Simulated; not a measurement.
**The first electron to leave K⁹⁺**

Aim: remove one electron from each of the outer sub-shells of K⁹⁺ ([Ne]) in turn, let the ion relax, and find the cheapest removal. The parent's configuration is the lowest that an earlier search found at this level.

The numbers are computed with a radial shooting solver on a logarithmic mesh, Libxc functionals (scalar-relativistic Kohn-Sham, r2SCAN, spin-polarised, spherical densities, finite nucleus; open shells are filled with parallel spins first), except any that are marked as measured or tabulated.

2 further runs of the same task are left out: 2 set aside as unsound or not needed.

**1. Starting point**

```
element            : potassium (Z = 19)
charge             : +9
electrons          : 10
configuration      : [Ne]
nuclear rms radius : 3.4349 fm
```

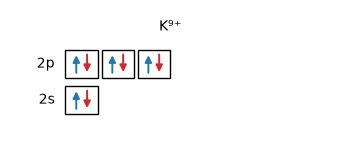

The shells outside the core, filled by Hund's rule for the drawing.

In the logs a row gives level, spin channel, occupation and eigenvalue; Etot, Ekin, Encl (electron-nucleus), Eh (Hartree) and Exc are energies, all in hartree; err is the last residual, it the number of iterations.

**2. The parent, K⁹⁺**

From an earlier run at this level the parent has E = -573.914529 hartree and these outer levels (eV):

```tsv
level	occupation	energy (eV)
1s	2	-3745.2
2s	2	-552.02
2p	6	-477.71
```

**3. Remove 2p: [He] 2s2 2p5**

Settings of this run:

```text
Z 19
configuration [He] 2s2 2p5
relativity scalar-relativistic
functional r2scan,r2scan
spin polarised
nucleus finite rms 3.4349 fm
c 137.035999084
```

The program printed:

```text
1s      1   1.0000        -140.79010757
2s      1   1.0000         -22.59468079
2p      1   3.0000         -20.01276668
1s      2   1.0000        -140.65451539
2s      2   1.0000         -22.37670364
2p      2   2.0000         -19.74198417
Etot -555.2716735324234
Ekin 559.1078700405412
Encl -1227.0941405910567
Eh 138.98538928461448
Exc -26.2707922665225
err 9.78198502644971e-07
it 11
```

E − E(parent) = 507.30 eV.

**4. Remove 2s: [He] 2s1 2p6**

Settings, as their differences from step 3:

```diff
@@ -1,3 +1,3 @@
 Z 19
-configuration [He] 2s2 2p5
+configuration [He] 2s1 2p6
 relativity scalar-relativistic
```

The program printed:

```text
1s      1   1.0000        -140.50838207
2s      1   1.0000         -22.49954782
2p      1   3.0000         -19.85470863
1s      2   1.0000        -140.39387737
2s      2   0.0000         -22.24142517
2p      2   3.0000         -19.63707431
Etot -552.6502538280927
Ekin 556.3505358760304
Encl -1223.314161960558
Eh 140.51993980586585
Exc -26.20656754943096
err 4.0881230608219356e-07
it 13
```

E − E(parent) = 578.63 eV.

**5. Remove 1s: 1s1 2s2 2p6**

Settings, as their differences from step 4:

```diff
@@ -1,3 +1,3 @@
 Z 19
-configuration [He] 2s1 2p6
+configuration 1s1 2s2 2p6
 relativity scalar-relativistic
```

The program printed:

```text
1s      1   1.0000        -147.77001681
2s      1   1.0000         -23.20424800
2p      1   3.0000         -20.75970576
1s      2   0.0000        -142.96431161
2s      2   1.0000         -22.98333642
2p      2   3.0000         -20.60034188
Etot -432.99672728368745
Ekin 435.46700500684335
Encl -969.0400934848872
Eh 123.50247928819891
Exc -22.926118093842547
err 1.7573978716625152e-06
it 23
```

E − E(parent) = 3834.6 eV.

**6. What came out**

```tsv
case	final configuration	Δ-SCF (eV)	−ε of the level emptied (eV)
remove 2p	[He] 2s2 2p5	507.30	477.71
remove 2s	[He] 2s1 2p6	578.63	552.02
remove 1s	1s1 2s2 2p6	3834.6	3745.2
```

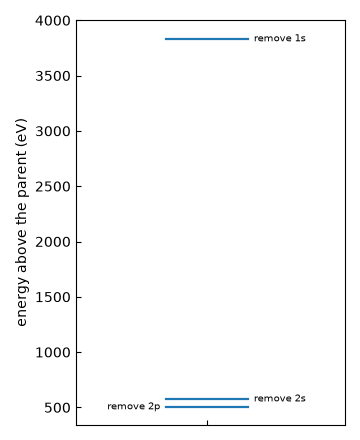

Cost of each removal (blue) and rearrangement (red).

In words: Removal from 2p costs least (507.30 eV), ahead of 2s (578.63 eV). 2p is also the highest occupied level of the parent. NIST lists 503.7 eV (semi-empirical), between the same two configurations. Open shells are spherical and high-spin; term and fine-structure splittings are not resolved.

Timing: 4 timed runs behind this took 0.06 to 0.11 s of wall time each, on one thread (processor not recorded).
